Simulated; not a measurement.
**C10H11FHfO: one molecule under many settings**

How do the results and run time of C10H11FHfO respond when the settings are drawn wide?

Method: the settings change from run to run; program: unnamed code, Gaussian basis.

## (1) The relaxed structure

The structure was relaxed beforehand with PBE0-D4 in a triple-zeta def2 set. Hf takes a core potential in def2 sets; no spin-orbit term is included.

24 atoms, charge 0, spin multiplicity 1.

Atoms are counted from 1 here; the program's logs count them from 0.

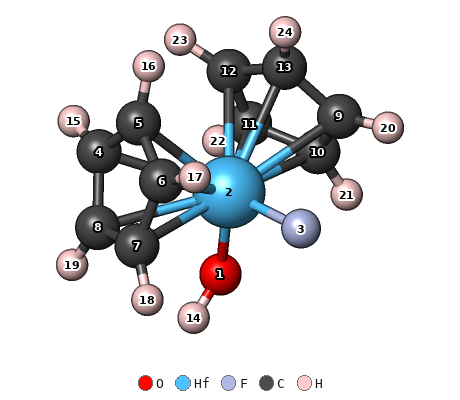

The geometry (oxygen red, hafnium blue, fluorine light blue, carbon dark grey, hydrogen pink); atoms are numbered from 1 in the order of the file.

## (2) wB97M-V/def2-TZVP

Set apart from the defaults: a point charge of 0.50 e beside it, relativity set to none, high accuracy.

File in.yaml:

```yaml
crystal:
  periodic: [false, false, false]
  atoms:
    - {symbol: O, position_ang: [0.655218, -2.060686, -0.996314]}
    - {symbol: Hf, position_ang: [0.236220, -0.539322, 0.199940]}
    - {symbol: F, position_ang: [0.690963, -1.284186, 1.940423]}
    - {symbol: C, position_ang: [-1.930512, 0.364996, -0.745104]}
    - {symbol: C, position_ang: [-1.837798, 0.861296, 0.580058]}
    - {symbol: C, position_ang: [-1.952451, -0.228462, 1.460055]}
    - {symbol: C, position_ang: [-2.110292, -1.400788, 0.689237]}
    - {symbol: C, position_ang: [-2.114609, -1.028502, -0.670293]}
    - {symbol: C, position_ang: [2.379072, 0.716510, 0.766089]}
    - {symbol: C, position_ang: [2.602462, 0.078515, -0.467214]}
    - {symbol: C, position_ang: [1.752659, 0.673014, -1.428109]}
    - {symbol: C, position_ang: [1.000218, 1.672233, -0.783164]}
    - {symbol: C, position_ang: [1.377921, 1.691819, 0.581401]}
    - {symbol: H, position_ang: [0.097579, -2.825213, -1.131623]}
    - {symbol: H, position_ang: [-1.892748, 0.951411, -1.650827]}
    - {symbol: H, position_ang: [-1.706938, 1.895346, 0.861845]}
    - {symbol: H, position_ang: [-1.875532, -0.188461, 2.536066]}
    - {symbol: H, position_ang: [-2.194758, -2.404707, 1.078458]}
    - {symbol: H, position_ang: [-2.209949, -1.694405, -1.514834]}
    - {symbol: H, position_ang: [2.840514, 0.455772, 1.706295]}
    - {symbol: H, position_ang: [3.268920, -0.751833, -0.643936]}
    - {symbol: H, position_ang: [1.674097, 0.382758, -2.465085]}
    - {symbol: H, position_ang: [0.268813, 2.316585, -1.247100]}
    - {symbol: H, position_ang: [0.980903, 2.346298, 1.343715]}
basis:
  gaussian: {orbitals: def2-TZVP, point_charges: [{charge: 0.50, position_ang: [5.824, 0.745, -0.016]}]}
hamiltonian: {xc: {name: wB97M-V}, pseudopotentials: {relativity: none}}
accuracy: high
```

The run is started by

```
dft run in.yaml --threads 11 --pin off --events-out ev --progress --plain --max-ram 110592MiB --backend cuda --devices 0, --max-vram 75GiB
```

What it wrote (excerpt; [...] marks lines left out):

```text
Functional definition: wB97M-V
  name "wB97M-V"
  cite "Mardirossian & Head-Gordon, J. Chem. Phys. 144, 214110 (2016) doi:10.1063/1.4952647"
  cite "Becke, J. Chem. Phys. 107, 8554 (1997) doi:10.1063/1.475007"
  cite "Vydrov & Van Voorhis, J. Chem. Phys. 133, 244103 (2010) doi:10.1063/1.3521275"
  # Of w^i u^j: cxij and so on, Table III.
[...]
  gx(w, u) = 1 - cx + cx01*u + cx10*w
  gss(w, u) = css00 + css04*u^4 + css10*w + css20*w^2 + css43*w^4*u^3
  gos(w, u) = cos00 + cos10*w + (cos20 + cos21*u)*w^2 + (cos60 + cos61*u)*w^6
[...]
      + integral(e_c_pw_mod_opposite_spin*gos(b97_w_opposite, b97_u_opposite)) + vv10(b, c)
8941 factors; integrals over basis functions are off by at most 7.7e-6 eV
840 factors; integrals over basis functions are off by at most 1.1e-7 eV
[...]
mean field -16624.16648593 eV, -610.9268500931 hartree, gradient 8.7e-8 eV, S^2 0.000000; 0 other end points of the search recorded, 0 dependent functions left out
reference -16624.16649353 eV, -610.9268503726 hartree; 50, 50 occupied and 428, 428 virtual orbitals, 8941 factors
Total energy: -16624.16649353 eV, -610.9268503726 hartree
```

Wall time 12 s (1 × H100 with 11 threads of AMD EPYC 7R13, shared host); peak host memory 2.8 GiB.

## (3) BCCD(T)/def2-SVP

Options: 1 DIIS vectors, high accuracy.

in.yaml, as its differences from that of step 2:

```diff
@@ -28,4 +28,5 @@
 basis:
-  gaussian: {orbitals: def2-TZVP, point_charges: [{charge: 0.50, position_ang: [5.824, 0.745, -0.016]}]}
-hamiltonian: {xc: {name: wB97M-V}, pseudopotentials: {relativity: none}}
+  gaussian: {orbitals: def2-SVP}
+hamiltonian: {xc: {name: HF}}
+correlation: {method: bccd_t, diis_vectors: 1}
 accuracy: high
```

The command is unchanged.

What it wrote (excerpt; [...] marks lines left out):

```text
Functional definition: HF
  name "HF"
  cite "Fock, Z. Phys. 61, 126 (1930) doi:10.1007/BF01340294"
  parent pbe
[...]
6348 factors; integrals over basis functions are off by at most 1.9e-7 eV
[...]
mean field -16506.65523512 eV, -606.6083912778 hartree, gradient 1.7e-8 eV, S^2 0.000000; 0 other end points of the search recorded, 0 dependent functions left out
12 core orbitals not correlated: weight in the atoms' cores, before any rotation towards them, 1.000 or more for the frozen orbitals, at most 0.000 for the correlated occupied ones
reference -16506.65523512 eV, -606.6083912778 hartree; 38, 38 occupied and 205, 205 virtual orbitals, 6348 factors
second order -53.69273313 eV of doubles, -0.00000000 eV of singles
cycle   1  -52.92989465 eV  change    7.6e-1 eV  update   2.0e-1
[...]
cycle  32  -54.67965548 eV  change    5.2e-9 eV  update   5.4e-9
perturbative correction -2.40676101 eV, -0.0884468358 hartree
Total energy: -16563.74165161 eV, -608.7062783893 hartree
```

Run time: 23 s. Hardware: 1 × H100 with 11 threads of AMD EPYC 7R13, shared host; peak host memory 1.4 GiB.

## (4) r2SCAN0/def2-SVPD

Set apart from the defaults: atoms shaken by 0.03 Å, a point charge of 0.50 e beside it, D3(BJ) dispersion, relativity set to scalar.

File in.yaml:

```yaml
crystal:
  periodic: [false, false, false]
  atoms:
    - {symbol: O, position_ang: [0.653355, -2.086085, -0.980363]}
    - {symbol: Hf, position_ang: [0.220758, -0.543091, 0.164903]}
    - {symbol: F, position_ang: [0.717278, -1.232166, 1.938385]}
    - {symbol: C, position_ang: [-1.936289, 0.367283, -0.688693]}
    - {symbol: C, position_ang: [-1.868669, 0.845716, 0.560402]}
    - {symbol: C, position_ang: [-1.983507, -0.191617, 1.451743]}
    - {symbol: C, position_ang: [-2.059716, -1.400016, 0.627879]}
    - {symbol: C, position_ang: [-2.109798, -1.015071, -0.631872]}
    - {symbol: C, position_ang: [2.372657, 0.768151, 0.778525]}
    - {symbol: C, position_ang: [2.606373, 0.075136, -0.444406]}
    - {symbol: C, position_ang: [1.742554, 0.668703, -1.389251]}
    - {symbol: C, position_ang: [1.058728, 1.607308, -0.782992]}
    - {symbol: C, position_ang: [1.355358, 1.666131, 0.576682]}
    - {symbol: H, position_ang: [0.079300, -2.799775, -1.132066]}
    - {symbol: H, position_ang: [-1.889265, 0.930753, -1.595746]}
    - {symbol: H, position_ang: [-1.729340, 1.885502, 0.798996]}
    - {symbol: H, position_ang: [-1.903602, -0.200399, 2.497410]}
    - {symbol: H, position_ang: [-2.203280, -2.421999, 1.124061]}
    - {symbol: H, position_ang: [-2.212605, -1.703625, -1.466716]}
    - {symbol: H, position_ang: [2.895708, 0.472246, 1.702621]}
    - {symbol: H, position_ang: [3.237521, -0.747026, -0.687074]}
    - {symbol: H, position_ang: [1.656669, 0.431290, -2.510343]}
    - {symbol: H, position_ang: [0.231352, 2.370859, -1.235113]}
    - {symbol: H, position_ang: [0.964252, 2.359909, 1.427553]}
basis:
  gaussian: {orbitals: def2-SVPD, point_charges: [{charge: 0.50, position_ang: [7.828, -0.300, -0.104]}]}
hamiltonian: {xc: {name: r2SCAN0}, dispersion: d3bj, pseudopotentials: {relativity: scalar}}
```

Same command.

What it wrote (excerpt; [...] marks lines left out):

```text
Warning: the engine holds no damping parameters fitted to this dispersion correction and functional, so the run takes those fitted to r2scan0 beside the three-body term, which d3bj leaves out (hamiltonian.dispersion, under Limitations)
Functional definition: r2SCAN0
  name "r2SCAN0"
  cite "Bursch, Neugebauer, Ehlert & Grimme, J. Chem. Phys. 156, 134105 (2022) doi:10.1063/5.0086040"
  cite "Furness, Kaplan, Ning, Perdew & Sun, J. Phys. Chem. Lett. 11, 8208 (2020) doi:10.1021/acs.jpclett.0c02405"
  cite "Furness, Kaplan, Ning, Perdew & Sun, J. Phys. Chem. Lett. 11, 9248 (2020) doi:10.1021/acs.jpclett.0c03077"
  parent r2scan
[...]
3110 factors; their error is unknown
[...]
mean field -16610.05019339 eV, -610.4080859106 hartree, gradient 4.0e-5 eV, S^2 0.000000; 0 other end points of the search recorded, 0 dependent functions left out
reference -16610.05021582 eV, -610.4080867350 hartree; 50, 50 occupied and 319, 319 virtual orbitals, 3110 factors
Total energy: -16610.34118365 eV, -610.4187796057 hartree
Relativity: scalar
```

Run time: 2.1 s. Hardware: 1 × H100 with 11 threads of AMD EPYC 7R13, shared host; peak host memory 1 GiB.

## (5) wPBEh/def2-SVPD

Set apart from the defaults: atoms shaken by 0.03 Å.

File in.yaml:

```yaml
crystal:
  periodic: [false, false, false]
  atoms:
    - {symbol: O, position_ang: [0.658511, -2.123530, -0.979746]}
    - {symbol: Hf, position_ang: [0.241604, -0.568518, 0.298911]}
    - {symbol: F, position_ang: [0.670907, -1.270057, 1.929313]}
    - {symbol: C, position_ang: [-1.963263, 0.356536, -0.769368]}
    - {symbol: C, position_ang: [-1.838807, 0.841641, 0.637815]}
    - {symbol: C, position_ang: [-1.975714, -0.215270, 1.454322]}
    - {symbol: C, position_ang: [-2.085222, -1.370861, 0.699325]}
    - {symbol: C, position_ang: [-2.093940, -1.057018, -0.628093]}
    - {symbol: C, position_ang: [2.400034, 0.681487, 0.756416]}
    - {symbol: C, position_ang: [2.576379, 0.083434, -0.482993]}
    - {symbol: C, position_ang: [1.765523, 0.656287, -1.387026]}
    - {symbol: C, position_ang: [0.963900, 1.690681, -0.771076]}
    - {symbol: C, position_ang: [1.376222, 1.734558, 0.563364]}
    - {symbol: H, position_ang: [0.041585, -2.827287, -1.119905]}
    - {symbol: H, position_ang: [-1.874182, 0.960845, -1.635802]}
    - {symbol: H, position_ang: [-1.693055, 1.886169, 0.863449]}
    - {symbol: H, position_ang: [-1.838588, -0.192081, 2.498120]}
    - {symbol: H, position_ang: [-2.224545, -2.429772, 1.073759]}
    - {symbol: H, position_ang: [-2.181842, -1.687780, -1.480083]}
    - {symbol: H, position_ang: [2.836967, 0.510938, 1.677948]}
    - {symbol: H, position_ang: [3.286674, -0.766852, -0.658812]}
    - {symbol: H, position_ang: [1.740087, 0.354902, -2.447385]}
    - {symbol: H, position_ang: [0.230808, 2.319622, -1.200918]}
    - {symbol: H, position_ang: [0.929494, 2.378509, 1.412143]}
basis:
  gaussian: {orbitals: def2-SVPD}
hamiltonian: {xc: {name: wPBEh}}
output: {forces: true}
```

The command is unchanged.

What it wrote (excerpt; [...] marks lines left out):

```text
Functional definition: wPBEh
  name "wPBEh"
  cite "Heyd, Scuseria & Ernzerhof, J. Chem. Phys. 118, 8207 (2003) doi:10.1063/1.1564060"
  cite "Krukau, Vydrov, Izmaylov & Scuseria, J. Chem. Phys. 125, 224106 (2006) doi:10.1063/1.2404663"
  cite "Heyd & Scuseria, J. Chem. Phys. 120, 7274 (2004) doi:10.1063/1.1668634"
  cite "Ernzerhof & Perdew, J. Chem. Phys. 109, 3313 (1998) doi:10.1063/1.476928"
  cite "Perdew, Burke & Ernzerhof, Phys. Rev. Lett. 77, 3865 (1996) doi:10.1103/PhysRevLett.77.3865"
  parent pbe
[...]
3110 factors; their error is unknown
310 factors; integrals over basis functions are off by at most 2.4e-7 eV
[...]
mean field -16597.44031612 eV, -609.9446814683 hartree, gradient 5.6e-5 eV, S^2 0.000000; 0 other end points of the search recorded, 0 dependent functions left out
[...]
Atom 14 at    -1.874182     0.960845    -1.635802 Å, force    -0.017940     0.423043    -0.948776 eV/Å
Atom 15 at    -1.693055     1.886169     0.863449 Å, force    -0.001923     0.278398     0.372613 eV/Å
Atom 16 at    -1.838588    -0.192081     2.498120 Å, force    -0.082525     0.000817     1.468014 eV/Å
Atom 17 at    -2.224545    -2.429772     1.073759 Å, force     0.275389     1.336768    -0.200861 eV/Å
Atom 18 at    -2.181842    -1.687780    -1.480083 Å, force    -0.095399    -0.845445    -0.544658 eV/Å
Atom 19 at     2.836967     0.510938     1.677948 Å, force     1.128137    -0.651385     1.837827 eV/Å
Atom 20 at     3.286674    -0.766852    -0.658812 Å, force    -0.752406     0.808583    -0.004552 eV/Å
Atom 21 at     1.740087     0.354902    -2.447385 Å, force    -0.208466     0.189417     0.449029 eV/Å
Atom 22 at     0.230808     2.319622    -1.200918 Å, force    -0.734278     0.585275    -0.702271 eV/Å
Atom 23 at     0.929494     2.378509     1.412143 Å, force     0.846383    -0.984510    -1.474346 eV/Å
Dipole moment:    -0.364852     0.278975    -0.080270 e Å
```

Wall time 2.4 s (1 × H100 with 11 threads of AMD EPYC 7R13, shared host); peak host memory 1.1 GiB.

Largest force 4.819 eV/Å, dipole 2.24 D.

## (6) B3LYP5/def2-TZVP

Options: unrestricted orbitals, atoms shaken by 0.08 Å, the search for lower states set to light.

File in.yaml:

```yaml
crystal:
  periodic: [false, false, false]
  atoms:
    - {symbol: O, position_ang: [0.783103, -2.036992, -1.112643]}
    - {symbol: Hf, position_ang: [0.122448, -0.555675, 0.236165]}
    - {symbol: F, position_ang: [0.685215, -1.303818, 2.030157]}
    - {symbol: C, position_ang: [-1.880948, 0.413678, -0.713994]}
    - {symbol: C, position_ang: [-1.714445, 0.890478, 0.592883]}
    - {symbol: C, position_ang: [-1.938946, -0.220099, 1.607091]}
    - {symbol: C, position_ang: [-2.115670, -1.371200, 0.757195]}
    - {symbol: C, position_ang: [-2.244231, -1.141395, -0.600934]}
    - {symbol: C, position_ang: [2.540970, 0.629860, 0.649755]}
    - {symbol: C, position_ang: [2.665488, 0.029382, -0.469622]}
    - {symbol: C, position_ang: [1.779065, 0.619242, -1.497054]}
    - {symbol: C, position_ang: [0.970858, 1.615282, -0.836689]}
    - {symbol: C, position_ang: [1.354863, 1.582823, 0.673466]}
    - {symbol: H, position_ang: [0.140068, -2.861664, -1.286310]}
    - {symbol: H, position_ang: [-1.872804, 0.948703, -1.706833]}
    - {symbol: H, position_ang: [-1.618384, 1.924100, 1.037619]}
    - {symbol: H, position_ang: [-1.887876, -0.435734, 2.620630]}
    - {symbol: H, position_ang: [-2.207100, -2.363647, 1.034485]}
    - {symbol: H, position_ang: [-2.297599, -1.722949, -1.546958]}
    - {symbol: H, position_ang: [2.868649, 0.354126, 1.729750]}
    - {symbol: H, position_ang: [3.300718, -0.660294, -0.452472]}
    - {symbol: H, position_ang: [1.671379, 0.284623, -2.349240]}
    - {symbol: H, position_ang: [0.282109, 2.394065, -1.230463]}
    - {symbol: H, position_ang: [1.086903, 2.423988, 1.415767]}
basis:
  gaussian: {orbitals: def2-TZVP}
magnetization: {spin_polarized: true, initial_magnetization: 0}
hamiltonian: {xc: {name: B3LYP5}}
scf: {lower_state_search: light}
```

Same command.

What it wrote (excerpt; [...] marks lines left out):

```text
Functional definition: B3LYP5
  name "B3LYP5"
  cite "Stephens, Devlin, Chabalowski & Frisch, J. Phys. Chem. 98, 11623 (1994) doi:10.1021/j100096a001"
  cite "Becke, Phys. Rev. A 38, 3098 (1988) doi:10.1103/PhysRevA.38.3098"
  cite "Lee, Yang & Parr, Phys. Rev. B 37, 785 (1988) doi:10.1103/PhysRevB.37.785"
  cite "Vosko, Wilk & Nusair, Can. J. Phys. 58, 1200 (1980) doi:10.1139/p80-159"
[...]
2964 factors; their error is unknown
[...]
mean field -16616.85722126 eV, -610.6582395711 hartree, gradient 4.6e-5 eV, S^2 0.000000; 0 other end points of the search recorded, 0 dependent functions left out
reference -16616.85758440 eV, -610.6582529161 hartree; 50, 50 occupied and 428, 428 virtual orbitals, 2964 factors
Total energy: -16616.85758440 eV, -610.6582529161 hartree
```

Wall time 2.5 s (1 × H100 with 11 threads of AMD EPYC 7R13, shared host); peak host memory 1.2 GiB.

⟨S²⟩ 0.000.

## (7) r2SCAN50/def2-TZVPD

This run has D4 dispersion.

File in.yaml:

```yaml
crystal:
  periodic: [false, false, false]
  atoms:
    - {symbol: O, position_ang: [0.655218, -2.060686, -0.996314]}
    - {symbol: Hf, position_ang: [0.236220, -0.539322, 0.199940]}
    - {symbol: F, position_ang: [0.690963, -1.284186, 1.940423]}
    - {symbol: C, position_ang: [-1.930512, 0.364996, -0.745104]}
    - {symbol: C, position_ang: [-1.837798, 0.861296, 0.580058]}
    - {symbol: C, position_ang: [-1.952451, -0.228462, 1.460055]}
    - {symbol: C, position_ang: [-2.110292, -1.400788, 0.689237]}
    - {symbol: C, position_ang: [-2.114609, -1.028502, -0.670293]}
    - {symbol: C, position_ang: [2.379072, 0.716510, 0.766089]}
    - {symbol: C, position_ang: [2.602462, 0.078515, -0.467214]}
    - {symbol: C, position_ang: [1.752659, 0.673014, -1.428109]}
    - {symbol: C, position_ang: [1.000218, 1.672233, -0.783164]}
    - {symbol: C, position_ang: [1.377921, 1.691819, 0.581401]}
    - {symbol: H, position_ang: [0.097579, -2.825213, -1.131623]}
    - {symbol: H, position_ang: [-1.892748, 0.951411, -1.650827]}
    - {symbol: H, position_ang: [-1.706938, 1.895346, 0.861845]}
    - {symbol: H, position_ang: [-1.875532, -0.188461, 2.536066]}
    - {symbol: H, position_ang: [-2.194758, -2.404707, 1.078458]}
    - {symbol: H, position_ang: [-2.209949, -1.694405, -1.514834]}
    - {symbol: H, position_ang: [2.840514, 0.455772, 1.706295]}
    - {symbol: H, position_ang: [3.268920, -0.751833, -0.643936]}
    - {symbol: H, position_ang: [1.674097, 0.382758, -2.465085]}
    - {symbol: H, position_ang: [0.268813, 2.316585, -1.247100]}
    - {symbol: H, position_ang: [0.980903, 2.346298, 1.343715]}
basis:
  gaussian: {orbitals: def2-TZVPD}
hamiltonian: {xc: {name: r2SCAN50}, dispersion: d4}
```

Same command.

What it wrote (excerpt; [...] marks lines left out):

```text
Functional definition: r2SCAN50
  name "r2SCAN50"
  cite "Bursch, Neugebauer, Ehlert & Grimme, J. Chem. Phys. 156, 134105 (2022) doi:10.1063/5.0086040"
  cite "Furness, Kaplan, Ning, Perdew & Sun, J. Phys. Chem. Lett. 11, 8208 (2020) doi:10.1021/acs.jpclett.0c02405"
  cite "Furness, Kaplan, Ning, Perdew & Sun, J. Phys. Chem. Lett. 11, 9248 (2020) doi:10.1021/acs.jpclett.0c03077"
  parent r2scan
[...]
3759 factors; their error is unknown
[...]
mean field -16618.40194675 eV, -610.7150071858 hartree, gradient 5.5e-5 eV, S^2 0.000000; 0 other end points of the search recorded, 0 dependent functions left out
reference -16618.40196209 eV, -610.7150077493 hartree; 50, 50 occupied and 542, 542 virtual orbitals, 3759 factors
Total energy: -16618.67928843 eV, -610.7251993045 hartree
```

Run time: 2.6 s. Hardware: 1 × H100 with 11 threads of AMD EPYC 7R13, shared host; peak host memory 1.3 GiB.

## (8) B3LYP5/def2-mTZVPP

Set apart from the defaults: multiplicity 3, restricted open-shell orbitals.

in.yaml, as its differences from that of step 7:

```diff
@@ -28,3 +28,5 @@
 basis:
-  gaussian: {orbitals: def2-TZVPD}
-hamiltonian: {xc: {name: r2SCAN50}, dispersion: d4}
+  gaussian: {orbitals: def2-mTZVPP}
+magnetization: {spin_polarized: false, initial_magnetization: 2}
+hamiltonian: {xc: {name: B3LYP5}}
+output: {forces: true}
```

The command is unchanged.

What it wrote (excerpt; [...] marks lines left out):

```text
Functional definition: B3LYP5
  name "B3LYP5"
  cite "Stephens, Devlin, Chabalowski & Frisch, J. Phys. Chem. 98, 11623 (1994) doi:10.1021/j100096a001"
  cite "Becke, Phys. Rev. A 38, 3098 (1988) doi:10.1103/PhysRevA.38.3098"
  cite "Lee, Yang & Parr, Phys. Rev. B 37, 785 (1988) doi:10.1103/PhysRevB.37.785"
  cite "Vosko, Wilk & Nusair, Can. J. Phys. 58, 1200 (1980) doi:10.1139/p80-159"
[...]
3112 factors; integrals over basis functions are off by at most 1.2e-3 eV
[...]
mean field -16615.59953074 eV, -610.6120202970 hartree, gradient 1.0e-5 eV, S^2 2.000000; 12 other end points of the search recorded, 0 dependent functions left out
[...]
reference -16615.59989797 eV, -610.6120337924 hartree; 51, 49 occupied and 278, 280 virtual orbitals, 3112 factors
Total energy: -16615.59989797 eV, -610.6120337924 hartree
[...]
Atom 14 at    -1.892748     0.951411    -1.650827 Å, force    -0.055406    -0.000163     0.014679 eV/Å
Atom 15 at    -1.706938     1.895346     0.861845 Å, force    -0.100130     0.007009     0.000996 eV/Å
Atom 16 at    -1.875532    -0.188461     2.536066 Å, force    -0.040190     0.025507    -0.044855 eV/Å
Atom 17 at    -2.194758    -2.404707     1.078458 Å, force    -0.105965     0.030186     0.002831 eV/Å
Atom 18 at    -2.209949    -1.694405    -1.514834 Å, force    -0.054895     0.055116     0.021570 eV/Å
Atom 19 at     2.840514     0.455772     1.706295 Å, force    -0.004165     0.026128    -0.019773 eV/Å
Atom 20 at     3.268920    -0.751833    -0.643936 Å, force     0.091628     0.060178     0.003968 eV/Å
Atom 21 at     1.674097     0.382758    -2.465085 Å, force     0.086729     0.065955     0.050173 eV/Å
Atom 22 at     0.268813     2.316585    -1.247100 Å, force     0.175172     0.139759    -0.016277 eV/Å
Atom 23 at     0.980903     2.346298     1.343715 Å, force     0.142513     0.029495    -0.007301 eV/Å
Dipole moment:    -0.279918     0.401781    -0.268017 e Å
```

Run time: 9 s. Hardware: 1 × H100 with 11 threads of AMD EPYC 7R13, shared host; peak host memory 1.1 GiB.

Largest force 2.552 eV/Å, dipole 2.68 D.

[end of part 1 of 2]
